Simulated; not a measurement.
# MgO₂: density of states around the gap, and what it means for S

MgO₂, trigonal, space group R3̄m (No. 166); a = 3.169 Å and c = 10.370 Å. The bands were computed in the unnamed code with PBEsol on 12 × 12 × 12 k-points. The curves assume rigid bands and one relaxation time τ for all carriers.

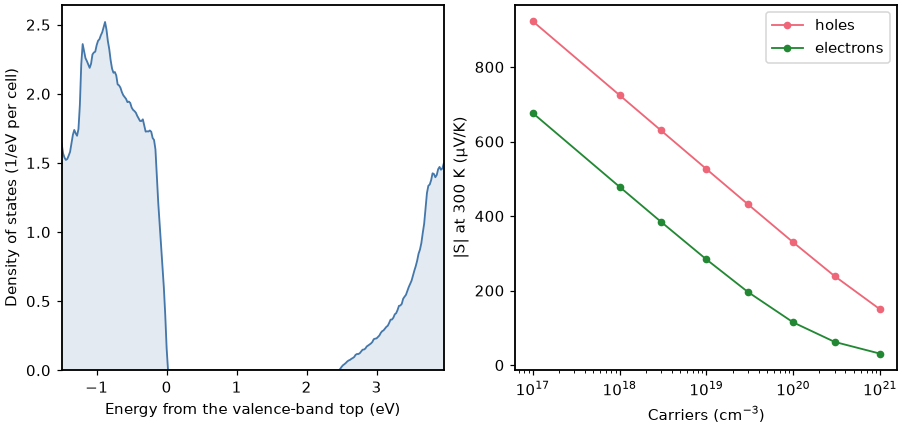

The computed gap is 2.48 eV; gaps from PBEsol are as a rule too small. Within 0.3 eV of the edges of the gap the cell has 0.38 states below and 0.023 above, both spins counted. Where an edge holds more states, the same number of carriers leaves the Fermi level further out of the band, so |S| is larger for holes: 329 against 115 µV/K for electrons at 10²⁰ cm⁻³. Whether MgO₂ takes this structure at room conditions isn't tested here.

Measured cost of this study's runs, whether or not they are used above (unnamed code, PBEsol, MgO2, 3 atoms, cutoff 420 eV), all on 4 threads of Arm Neoverse V2, shared host:

| run | k-mesh | dense mesh | wall time |
| --- | --- | --- | --- |
| SCF | 6×6×6 | – | 0.34 s |
| relaxation of atoms | 9×9×9 | – | 1.4 s |
| SCF, dense-mesh levels and bands, from a saved state | 9×9×9 | 12×12×12 | 1.3 s |
| SCF and states at listed k-points, from a saved state | 9×9×9 | – | 0.94 s |
